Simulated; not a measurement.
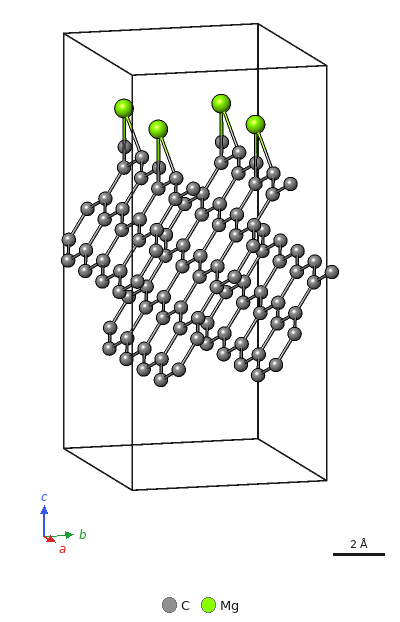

Fig. 1: The structure as given in the input (ball-and-stick view of the 2 × 2 repeat of the cell, with the vacuum cut short, seen slightly off an axis). An atom can appear more than once, as a periodic image.

## MgC₂₀: geometry relaxation (part 1 of 3)

The run: geometry relaxation of MgC₂₀ (slab, 21 atoms in the cell). Method and program: DFT PBE, scalar-relativistic, plane waves, PAW, no spin polarisation.

The structure derives from an entry of the Crystallography Open Database. The input holds or restrains some coordinates. Forces given for the steps count only the free coordinates. It belongs to a series of runs on one base structure; here: Mg at a top C site, atoms relaxed.

Input file:
```yaml
crystal:
  lattice:
    - [4.912, 0.0, 0.0]
    - [0.0, 3.96651396, 0.0]
    - [0.0, 0.0, 26.5397331782]
  atoms:
    - { symbol: C, position: [0.25, 0.38340512, 0.3202745085] }
    - { symbol: C, position: [0.75, 0.38340512, 0.3202745085] }
    - { symbol: C, position: [0.0, 0.47925209, 0.3428225409] }
    - { symbol: C, position: [0.5, 0.47925209, 0.3428225409] }
    - { symbol: C, position: [0.0, 0.67095753, 0.3879213256] }
    - { symbol: C, position: [0.5, 0.67095753, 0.3879213256] }
    - { symbol: C, position: [0.25, 0.7668045, 0.4104693677] }
    - { symbol: C, position: [0.75, 0.7668045, 0.4104693677] }
    - { symbol: C, position: [0.25, 0.95850994, 0.4555681523] }
    - { symbol: C, position: [0.75, 0.95850994, 0.4555681523] }
    - { symbol: C, position: [0.0, 0.0543569, 0.4781161847] }
    - { symbol: C, position: [0.5, 0.0543569, 0.4781161847] }
    - { symbol: C, position: [0.0, 0.24606234, 0.5232149694] }
    - { symbol: C, position: [0.5, 0.24606234, 0.5232149694] }
    - { symbol: C, position: [0.25, 0.34190931, 0.5457630115] }
    - { symbol: C, position: [0.75, 0.34190931, 0.5457630115] }
    - { symbol: C, position: [0.25, 0.53361475, 0.5908617961] }
    - { symbol: C, position: [0.75, 0.53361475, 0.5908617961] }
    - { symbol: C, position: [0.0, 0.62946172, 0.6134098285] }
    - { symbol: C, position: [0.5, 0.62946172, 0.6134098285] }
    - { symbol: Mg, position: [0.25, 0.53361475, 0.6797254915] }
basis:
  ecutwfc: 600.0
  fft_grid_basis: typed
kpoints:
  mp_grid: { grid: [5, 7, 1] }
hamiltonian:
  xc: pbe
  pseudopotentials: { kind: paw }
scf:
  occupations: { method: gaussian, width: 0.1 }
output:
  forces: true
  eigenvalues: true
efield:
  axis: 3
  dipole_correction: true
  ramp_width: 0.04
relax:
  adjacent_minimum: "off"
  f_tol: 0.04
  max_steps: 40
  constraints: [{ sites: [0, 1, 2, 3, 4, 5, 6, 7] }]
```

Launched with:
```bash
dft run input.yaml --threads 2 --pin off --max-ram 4423MiB --backend cpu --events-out ev --progress --plain --runs-dir out
```

What the program printed:
```
Engine: dft, x86_64-unknown-linux-gnu
Pseudopotentials: kind: paw
Pseudopotential: C, paw, valence charge 4, recommended cutoff 420 eV (normal), C.paw
Pseudopotential: Mg, paw, valence charge 10, recommended cutoff 420 eV (normal), Mg.paw
Functional definition: PBE
  parameter kappa = 0.804
  parameter beta = 0.06672455060314922
  exchange = pbe_x(kappa = kappa, mu = beta*pi^2/3)
  correlation = pbe_c(beta = beta)
Crystal: 21 atoms, lattice volume = 517.087 Å³
Basis set: ecut = 600 eV, 17255 PW (Γ), exchange–correlation on 80×64×432 points (8 copies of the dense FFT grid, shifted against one another)
Bands: 66, of which v1, the nominal top of the filled ones, is band 45 counted from 1 (44 counted from 0)
Symmetry: 2 space group operations
Space group: Pm (ITA 6), of the structure as read, at distance tolerance 8.0e-5 Å
k-points: 12 of 35 (time reversal used)
Non-local potential: C, projectors of the file, l = 0: 2, l = 1: 2, l = 2: 1
Non-local potential: Mg, projectors of the file, l = 0: 3, l = 1: 2, l = 2: 1
PAW form: soft (Blöchl's): semilocal exchange-correlation on the pseudo side does not see the compensation charge
PAW one-centre angular grid: C, 110 points (default); XC on 64 Gauss nodes
PAW one-centre angular grid: Mg, 110 points (default); XC on 64 Gauss nodes
Initial density: superposition of atomic densities (neutral atoms: chi_scale 0, normalization atom), corrected by the library's trained network
Initial wavefunctions: pseudopotential atomic-orbital guess
Functional: x = pbe(κ = 0.804, μ = 0.2195149727645171), c = pbe(β = 0.06672455060314922)
SCF iter   1: F=—  HF=-6931.602955 eV  |F-HF|=—  |Δ(HF+E_count)|=         —  Δρ=1.87e-2  dr2=1.01e1  ethr=1.77e-3  p=0.323 e·Å  D=1.13e-1 V/Å  ΔV_dip=-3.00 eV  dr2_dipole=6.00e0  V_vac-E_F(+/−)=4.26/7.26 eV  ⟨swp⟩=14.2  Hψ=5149  notcnv=0  defer=108
efield: sawtooth ramp at fractional position 0.9800 (placed from the atoms, in the widest stretch of the axis that holds none; the zero of the levels goes with the place), width 0.0400; the density the first Hamiltonian is built on has a dipole p = 0.323 e·Å; the dipole correction subtracts the counter field D = 1.13e-1 V/Å, which shifts the + side's vacuum level by -3.00 eV against the − side's; the planar-averaged density in the ramp window peaks in size at 4.4e-5 e/Å³
preconditioner: auto → LDOS  [metal: Δε(μ)=0.037 eV  Ē_g=13.221 eV  σ=0.100 eV  W_gap=0.20  n_scr=68 (ndim 8)  ℏωp=14.8 eV  f_vac=0.538  D(μ)=8.88/eV (n_scr^D=50)  β→1.0]
SCF iter   2: F=—  HF=-6942.036740 eV  |F-HF|=—  |Δ(HF+E_count)|=    1.04e1  Δρ=4.49e-2  dr2=3.62e2  ethr=1.77e-3  p=1.090 e·Å  D=3.81e-1 V/Å  ΔV_dip=-10.12 eV  dr2_dipole=3.82e2  V_vac-E_F(+/−)=-1.88/8.24 eV  ⟨swp⟩=5.2  Hψ=1691  notcnv=0  defer=181  recentre
SCF iter   3: F=—  HF=-6931.433912 eV  |F-HF|=—  |Δ(HF+E_count)|=    1.06e1  Δρ=1.60e-2  dr2=8.27e0  ethr=1.77e-3  p=0.342 e·Å  D=1.20e-1 V/Å  ΔV_dip=-3.18 eV  dr2_dipole=4.99e0  V_vac-E_F(+/−)=4.01/7.19 eV  ⟨swp⟩=3.3  Hψ=1599  notcnv=0  defer=148
SCF iter   4: F=—  HF=-6931.183839 eV  |F-HF|=—  |Δ(HF+E_count)|=   2.50e-1  Δρ=1.29e-2  dr2=3.91e0  ethr=1.77e-3  p=0.354 e·Å  D=1.24e-1 V/Å  ΔV_dip=-3.29 eV  dr2_dipole=2.44e0  V_vac-E_F(+/−)=3.86/7.15 eV  ⟨swp⟩=1.6  Hψ=919  notcnv=0  defer=152
SCF iter   5: F=—  HF=-6931.693833 eV  |F-HF|=—  |Δ(HF+E_count)|=   5.10e-1  Δρ=2.70e-2  dr2=6.54e1  ethr=1.77e-3  p=0.412 e·Å  D=1.44e-1 V/Å  ΔV_dip=-3.82 eV  dr2_dipole=4.03e1  V_vac-E_F(+/−)=3.35/7.18 eV  ⟨swp⟩=2.0  Hψ=704  notcnv=0  defer=152  recentre
SCF iter   6: F=—  HF=-6931.305212 eV  |F-HF|=—  |Δ(HF+E_count)|=   3.89e-1  Δρ=1.68e-2  dr2=2.80e1  ethr=1.77e-3  p=0.399 e·Å  D=1.40e-1 V/Å  ΔV_dip=-3.71 eV  dr2_dipole=1.71e1  V_vac-E_F(+/−)=3.41/7.12 eV  ⟨swp⟩=2.6  Hψ=958  notcnv=0  defer=144
SCF iter   7: F=—  HF=-6932.363595 eV  |F-HF|=—  |Δ(HF+E_count)|=    1.06e0  Δρ=4.17e-2  dr2=1.23e2  ethr=1.77e-3  p=0.413 e·Å  D=1.45e-1 V/Å  ΔV_dip=-3.84 eV  dr2_dipole=7.63e1  V_vac-E_F(+/−)=3.03/6.87 eV  ⟨swp⟩=2.0  Hψ=736  notcnv=0  defer=144  recentre
SCF iter   8: F=—  HF=-6931.392934 eV  |F-HF|=—  |Δ(HF+E_count)|=   9.71e-1  Δρ=2.30e-2  dr2=4.02e1  ethr=1.77e-3  p=0.370 e·Å  D=1.29e-1 V/Å  ΔV_dip=-3.43 eV  dr2_dipole=2.37e1  V_vac-E_F(+/−)=3.43/6.86 eV  ⟨swp⟩=1.8  Hψ=870  notcnv=0  defer=145
SCF iter   9: F=—  HF=-6931.672553 eV  |F-HF|=—  |Δ(HF+E_count)|=   2.80e-1  Δρ=2.74e-2  dr2=6.43e1  ethr=1.77e-3  p=0.259 e·Å  D=9.07e-2 V/Å  ΔV_dip=-2.41 eV  dr2_dipole=3.87e1  V_vac-E_F(+/−)=4.41/6.83 eV  ⟨swp⟩=2.2  Hψ=771  notcnv=0  defer=148
SCF iter  10: F=—  HF=-6931.166922 eV  |F-HF|=—  |Δ(HF+E_count)|=   5.06e-1  Δρ=1.37e-2  dr2=1.45e1  ethr=1.77e-3  p=0.325 e·Å  D=1.14e-1 V/Å  ΔV_dip=-3.02 eV  dr2_dipole=8.27e0  V_vac-E_F(+/−)=3.59/6.61 eV  ⟨swp⟩=2.2  Hψ=895  notcnv=0  defer=146
SCF iter  11: F=—  HF=-6931.130490 eV  |F-HF|=—  |Δ(HF+E_count)|=   3.64e-2  Δρ=7.65e-3  dr2=5.40e0  ethr=1.77e-3  p=0.295 e·Å  D=1.03e-1 V/Å  ΔV_dip=-2.74 eV  dr2_dipole=3.45e0  V_vac-E_F(+/−)=3.45/6.19 eV  ⟨swp⟩=2.5  Hψ=764  notcnv=0  defer=148
SCF iter  12: F=—  HF=-6931.080089 eV  |F-HF|=—  |Δ(HF+E_count)|=   5.04e-2  Δρ=4.51e-3  dr2=1.77e0  ethr=1.77e-3  p=0.335 e·Å  D=1.17e-1 V/Å  ΔV_dip=-3.11 eV  dr2_dipole=1.11e0  V_vac-E_F(+/−)=3.22/6.33 eV  ⟨swp⟩=1.0  Hψ=842  notcnv=0  defer=147
SCF iter  13: F=—  HF=-6931.065247 eV  |F-HF|=—  |Δ(HF+E_count)|=   1.48e-2  Δρ=1.08e-3  dr2=6.14e-2  ethr=1.77e-3  p=0.361 e·Å  D=1.26e-1 V/Å  ΔV_dip=-3.35 eV  dr2_dipole=3.41e-2  V_vac-E_F(+/−)=3.09/6.44 eV  ⟨swp⟩=1.0  Hψ=637  notcnv=0  defer=147
SCF iter  14: F=—  HF=-6931.064701 eV  |F-HF|=—  |Δ(HF+E_count)|=   5.46e-4  Δρ=5.08e-4  dr2=4.97e-3  ethr=6.82e-5  p=0.364 e·Å  D=1.27e-1 V/Å  ΔV_dip=-3.38 eV  dr2_dipole=1.01e-3  V_vac-E_F(+/−)=3.06/6.44 eV  ⟨swp⟩=1.3  Hψ=641  notcnv=0  defer=149
SCF iter  15: F=—  HF=-6931.064694 eV  |F-HF|=—  |Δ(HF+E_count)|=   6.39e-6  Δρ=4.21e-4  dr2=1.12e-2  ethr=5.52e-6  p=0.367 e·Å  D=1.29e-1 V/Å  ΔV_dip=-3.41 eV  dr2_dipole=5.88e-3  V_vac-E_F(+/−)=3.03/6.44 eV  ⟨swp⟩=1.8  Hψ=908  notcnv=0  defer=149
SCF iter  16: F=—  HF=-6931.064581 eV  |F-HF|=—  |Δ(HF+E_count)|=   1.13e-4  Δρ=1.24e-4  dr2=5.83e-4  ethr=5.52e-6  p=0.369 e·Å  D=1.29e-1 V/Å  ΔV_dip=-3.43 eV  dr2_dipole=4.27e-4  V_vac-E_F(+/−)=3.02/6.45 eV  ⟨swp⟩=1.5  Hψ=661  notcnv=0  defer=149
SCF iter  17: F=—  HF=-6931.064584 eV  |F-HF|=—  |Δ(HF+E_count)|=   2.58e-6  Δρ=7.45e-5  dr2=2.66e-4  ethr=6.48e-7  p=0.369 e·Å  D=1.29e-1 V/Å  ΔV_dip=-3.42 eV  dr2_dipole=1.92e-4  V_vac-E_F(+/−)=3.02/6.44 eV  ⟨swp⟩=1.7  Hψ=798  notcnv=0  defer=149
SCF iter  18: F=-6931.064579 eV  HF=-6931.064581 eV  |F-HF|=2.25e-6  |Δ(HF+E_count)|=   3.00e-6  Δρ=2.26e-5  dr2=5.82e-6  ethr=4.44e-8  p=0.368 e·Å  D=1.29e-1 V/Å  ΔV_dip=-3.42 eV  dr2_dipole=1.56e-9  V_vac-E_F(+/−)=3.02/6.44 eV  ⟨swp⟩=24.1  Hψ=5502  notcnv=0
SCF 1 converged in 18 iterations: F = -6931.064579 eV  dr2 = 5.82e-6
  greatest PAW one-centre occupation: 1.000 electrons in one spin orbital (limit 2), on the Mg atom at site 20 (counted from 0), in its partial waves of l = 0
relax step   1: F+E_penalty+E_count = -6931.06457868 eV  Δ(F+E_penalty+E_count) = +0.000e0 eV  max|allowed force component| = 1.090e0 eV/Å  Δτ_max = 0.0000 Å  (18 SCF iters, dr2 threshold 4.00e-5 eV, accepted)
Initial density: handed on by an earlier stage of this run
Initial wavefunctions: those handed on with the density
iter 1 solved again at ethr=1.30e-3 eV; its pass at ethr=3.10e-3 eV (dr2=1.17e0 eV) is discarded
SCF iter   1: F=—  HF=-6931.673571 eV  |F-HF|=—  |Δ(HF+E_count)|=         —  Δρ=1.61e-2  dr2=1.20e0  ethr=1.30e-3  p=0.368 e·Å  D=1.29e-1 V/Å  ΔV_dip=-3.42 eV  dr2_dipole=1.09e-2  V_vac-E_F(+/−)=3.02/6.43 eV  ⟨swp⟩=1.0  Hψ=2996  notcnv=0  defer=138
efield: sawtooth ramp at fractional position 0.9800 (handed on by an earlier solve), width 0.0400; the density the first Hamiltonian is built on has a dipole p = 0.368 e·Å; the dipole correction subtracts the counter field D = 1.29e-1 V/Å, which shifts the + side's vacuum level by -3.42 eV against the − side's; the planar-averaged density in the ramp window peaks in size at 1.4e-6 e/Å³
preconditioner: auto → LDOS  [metal: Δε(μ)=0.027 eV  Ē_g=12.866 eV  σ=0.100 eV  W_gap=0.15  n_scr=68 (ndim 8)  ℏωp=14.8 eV  f_vac=0.536  D(μ)=13.00/eV (n_scr^D=94)  β→1.0]
SCF iter   2: F=—  HF=-6931.538007 eV  |F-HF|=—  |Δ(HF+E_count)|=   1.36e-1  Δρ=9.51e-3  dr2=8.28e-1  ethr=1.30e-3  p=0.363 e·Å  D=1.27e-1 V/Å  ΔV_dip=-3.38 eV  dr2_dipole=2.33e-1  V_vac-E_F(+/−)=3.05/6.43 eV  ⟨swp⟩=3.0  Hψ=1226  notcnv=0  defer=138
SCF iter   3: F=—  HF=-6931.383725 eV  |F-HF|=—  |Δ(HF+E_count)|=   1.54e-1  Δρ=1.20e-3  dr2=3.15e-2  ethr=9.20e-4  p=0.366 e·Å  D=1.28e-1 V/Å  ΔV_dip=-3.40 eV  dr2_dipole=1.51e-2  V_vac-E_F(+/−)=3.04/6.43 eV  ⟨swp⟩=2.2  Hψ=1224  notcnv=0  defer=154
SCF iter   4: F=—  HF=-6931.386489 eV  |F-HF|=—  |Δ(HF+E_count)|=   2.76e-3  Δρ=5.28e-4  dr2=2.19e-3  ethr=3.50e-5  p=0.366 e·Å  D=1.28e-1 V/Å  ΔV_dip=-3.40 eV  dr2_dipole=2.00e-4  V_vac-E_F(+/−)=3.04/6.44 eV  ⟨swp⟩=2.2  Hψ=935  notcnv=0  defer=154
SCF iter   5: F=—  HF=-6931.386249 eV  |F-HF|=—  |Δ(HF+E_count)|=   2.40e-4  Δρ=2.18e-4  dr2=5.44e-4  ethr=2.44e-6  p=0.366 e·Å  D=1.28e-1 V/Å  ΔV_dip=-3.40 eV  dr2_dipole=3.82e-6  V_vac-E_F(+/−)=3.04/6.44 eV  ⟨swp⟩=2.0  Hψ=1185  notcnv=0  defer=154
SCF iter   6: F=—  HF=-6931.386220 eV  |F-HF|=—  |Δ(HF+E_count)|=   2.91e-5  Δρ=8.50e-5  dr2=1.35e-4  ethr=6.05e-7  p=0.365 e·Å  D=1.28e-1 V/Å  ΔV_dip=-3.39 eV  dr2_dipole=2.20e-5  V_vac-E_F(+/−)=3.05/6.44 eV  ⟨swp⟩=2.2  Hψ=962  notcnv=0  defer=154
SCF iter   7: F=-6931.386171 eV  HF=-6931.386218 eV  |F-HF|=4.69e-5  |Δ(HF+E_count)|=   1.28e-6  Δρ=5.63e-5  dr2=5.45e-5  ethr=8.24e-8  p=0.365 e·Å  D=1.28e-1 V/Å  ΔV_dip=-3.39 eV  dr2_dipole=4.92e-6  V_vac-E_F(+/−)=3.05/6.44 eV  ⟨swp⟩=19.2  Hψ=4877  notcnv=0
SCF 2 converged in 7 iterations: F = -6931.386171 eV  dr2 = 5.45e-5
relax step   2: F+E_penalty+E_count = -6931.38617142 eV  Δ(F+E_penalty+E_count) = -3.216e-1 eV  max|allowed force component| = 8.351e-1 eV/Å  Δτ_max = 0.1944 Å  (7 SCF iters, dr2 threshold 7.42e-5 eV, accepted)
[... from here on the SCF iterations and repeated set-up lines of each step are left out, up to the last step ...]
SCF 3 converged in 7 iterations: F = -6931.583168 eV  dr2 = 1.59e-5
relax step   3: F+E_penalty+E_count = -6931.58316835 eV  Δ(F+E_penalty+E_count) = -1.970e-1 eV  max|allowed force component| = 3.283e-1 eV/Å  Δτ_max = 0.1952 Å  (7 SCF iters, dr2 threshold 4.36e-5 eV, accepted)
SCF 4 converged in 7 iterations: F = -6931.700611 eV  dr2 = 6.39e-6
relax step   4: F+E_penalty+E_count = -6931.70061084 eV  Δ(F+E_penalty+E_count) = -1.174e-1 eV  max|allowed force component| = 2.793e-1 eV/Å  Δτ_max = 0.2000 Å  (7 SCF iters, dr2 threshold 1.67e-5 eV, accepted)
SCF 5 converged in 7 iterations: F = -6931.794312 eV  dr2 = 3.74e-6
relax step   5: F+E_penalty+E_count = -6931.79431217 eV  Δ(F+E_penalty+E_count) = -9.370e-2 eV  max|allowed force component| = 2.453e-1 eV/Å  Δτ_max = 0.1966 Å  (7 SCF iters, dr2 threshold 1.21e-5 eV, accepted)
SCF 6 converged in 6 iterations: F = -6931.884369 eV  dr2 = 3.31e-5
relax step   6: F+E_penalty+E_count = -6931.88436882 eV  Δ(F+E_penalty+E_count) = -9.006e-2 eV  max|allowed force component| = 2.988e-1 eV/Å  Δτ_max = 0.1952 Å  (6 SCF iters, dr2 threshold 4.35e-5 eV, accepted)
SCF 7 converged in 6 iterations: F = -6931.994653 eV  dr2 = 1.93e-5
relax step   7: F+E_penalty+E_count = -6931.99465305 eV  Δ(F+E_penalty+E_count) = -1.103e-1 eV  max|allowed force component| = 4.847e-1 eV/Å  Δτ_max = 0.1954 Å  (6 SCF iters, dr2 threshold 6.89e-5 eV, accepted)
SCF 8 converged in 6 iterations: F = -6932.187252 eV  dr2 = 6.27e-5
relax step   8: F+E_penalty+E_count = -6932.18725169 eV  Δ(F+E_penalty+E_count) = -1.926e-1 eV  max|allowed force component| = 4.795e-1 eV/Å  Δτ_max = 0.1977 Å  (6 SCF iters, dr2 threshold 1.00e-4 eV, accepted)
SCF 9 converged in 6 iterations: F = -6932.331748 eV  dr2 = 3.76e-5
relax step   9: F+E_penalty+E_count = -6932.33174773 eV  Δ(F+E_penalty+E_count) = -1.445e-1 eV  max|allowed force component| = 4.768e-1 eV/Å  Δτ_max = 0.1950 Å  (6 SCF iters, dr2 threshold 1.00e-4 eV, accepted)
SCF 10 converged in 6 iterations: F = -6932.442569 eV  dr2 = 3.07e-5
relax step  10: F+E_penalty+E_count = -6932.44256854 eV  Δ(F+E_penalty+E_count) = -1.108e-1 eV  max|allowed force component| = 2.302e-1 eV/Å  Δτ_max = 0.1950 Å  (6 SCF iters, dr2 threshold 1.00e-4 eV, accepted)
SCF 11 converged in 7 iterations: F = -6932.473175 eV  dr2 = 9.22e-6
relax step  11: F+E_penalty+E_count = -6932.47317530 eV  Δ(F+E_penalty+E_count) = -3.061e-2 eV  max|allowed force component| = 2.485e-1 eV/Å  Δτ_max = 0.1935 Å  (7 SCF iters, dr2 threshold 1.23e-5 eV, accepted)
SCF 12 converged in 9 iterations: F = -6932.475187 eV  dr2 = 1.10e-5
relax step  12: F+E_penalty+E_count = -6932.47518652 eV  Δ(F+E_penalty+E_count) = -2.011e-3 eV  max|allowed force component| = 3.583e-1 eV/Å  Δτ_max = 0.1109 Å  (9 SCF iters, dr2 threshold 1.44e-5 eV, accepted)
SCF 13 converged in 5 iterations: F = -6932.484255 eV  dr2 = 4.21e-5
relax step  13: F+E_penalty+E_count = -6932.48425503 eV  Δ(F+E_penalty+E_count) = -9.069e-3 eV  max|allowed force component| = 1.449e-1 eV/Å  Δτ_max = 0.0376 Å  (5 SCF iters, dr2 threshold 1.00e-4 eV, accepted)
SCF 14 converged in 5 iterations: F = -6932.484798 eV  dr2 = 5.00e-7
relax step  14: F+E_penalty+E_count = -6932.48479822 eV  Δ(F+E_penalty+E_count) = -5.432e-4 eV  max|allowed force component| = 3.234e-2 eV/Å  Δτ_max = 0.0071 Å  (5 SCF iters, dr2 threshold 3.43e-6 eV, accepted)
iter 1 solved again at ethr=5.34e-10 eV; its pass at ethr=3.10e-3 eV (dr2=4.81e-7 eV) is discarded
SCF iter   1: F=—  HF=-6932.484784 eV  |F-HF|=—  |Δ(HF+E_count)|=         —  Δρ=7.92e-6  dr2=4.86e-7  ethr=5.34e-10  p=0.346 e·Å  D=1.21e-1 V/Å  ΔV_dip=-3.22 eV  dr2_dipole=1.98e-9  V_vac-E_F(+/−)=3.22/6.44 eV  ⟨swp⟩=1.0  Hψ=1920  notcnv=0
efield: sawtooth ramp at fractional position 0.9800 (handed on by an earlier solve), width 0.0400; the density the first Hamiltonian is built on has a dipole p = 0.346 e·Å; the dipole correction subtracts the counter field D = 1.21e-1 V/Å, which shifts the + side's vacuum level by -3.22 eV against the − side's; the planar-averaged density in the ramp window peaks in size at 9.9e-8 e/Å³
preconditioner: auto → LDOS  [metal: Δε(μ)=0.018 eV  Ē_g=13.221 eV  σ=0.100 eV  W_gap=0.10  n_scr=68 (ndim 8)  ℏωp=14.8 eV  f_vac=0.561  D(μ)=13.14/eV (n_scr^D=94)  β→1.0]
SCF iter   2: F=—  HF=-6932.484798 eV  |F-HF|=—  |Δ(HF+E_count)|=   1.40e-5  Δρ=5.30e-6  dr2=3.72e-7  ethr=5.34e-10  p=0.346 e·Å  D=1.21e-1 V/Å  ΔV_dip=-3.22 eV  dr2_dipole=7.87e-8  V_vac-E_F(+/−)=3.22/6.44 eV  ⟨swp⟩=2.9  Hψ=1236  notcnv=0
SCF iter   3: F=—  HF=-6932.484798 eV  |F-HF|=—  |Δ(HF+E_count)|=   7.83e-9  Δρ=3.56e-6  dr2=1.14e-7  ethr=4.13e-10  p=0.346 e·Å  D=1.21e-1 V/Å  ΔV_dip=-3.22 eV  dr2_dipole=2.59e-8  V_vac-E_F(+/−)=3.22/6.44 eV  ⟨swp⟩=2.0  Hψ=662  notcnv=0
SCF iter   4: F=-6932.484798 eV  HF=-6932.484799 eV  |F-HF|=5.48e-8  |Δ(HF+E_count)|=   3.61e-8  Δρ=2.63e-6  dr2=7.82e-8  ethr=1.11e-10  p=0.346 e·Å  D=1.21e-1 V/Å  ΔV_dip=-3.22 eV  dr2_dipole=1.36e-8  V_vac-E_F(+/−)=3.22/6.44 eV  ⟨swp⟩=11.3  Hψ=3528  notcnv=0
SCF 15 converged in 4 iterations: F = -6932.484798 eV  dr2 = 7.82e-8
relax step  15: F+E_penalty+E_count = -6932.48479846 eV  Δ(F+E_penalty+E_count) = -2.388e-7 eV  max|allowed force component| = 3.206e-2 eV/Å  Δτ_max = 0.0000 Å  (4 SCF iters, accepted)
```

Time and hardware: the PBE relaxation behind this (21 atoms in its input) took 9.7 min on 2 threads of Intel Xeon Platinum 8259CL (Skylake/Cascade Lake), with a peak memory of 1.5 GiB. The host was shared, so the time is rough. The program was a development build.
